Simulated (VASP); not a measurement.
# SrFe₂As₂ seen along its three axes

SrFe₂As₂ in the tetragonal space group I4/mmm, with a = 3.959 Å and c = 11.363 Å. This is the relaxed structure, by rev-vdW-DF2 in VASP.

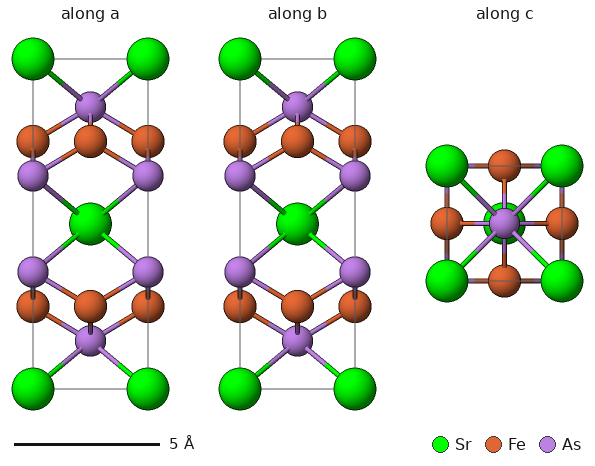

Down c the outline of the cell is a square, 3.96 Å on a side. The other two views show the cell's height c = 11.36 Å.

Atoms that lie behind one another merge in such a view: the 27 balls drawn show at 17 places down a, 17 places down b and 9 places down c.

The run (VASP, cell relaxation, rev-vdW-DF2, spin-polarised, SrFe2As2, 5 atoms, k-mesh 8×8×8, cutoff 450 eV) took 21 min on 8 MPI ranks of Intel Xeon 6975P-C (Granite Rapids), shared host.
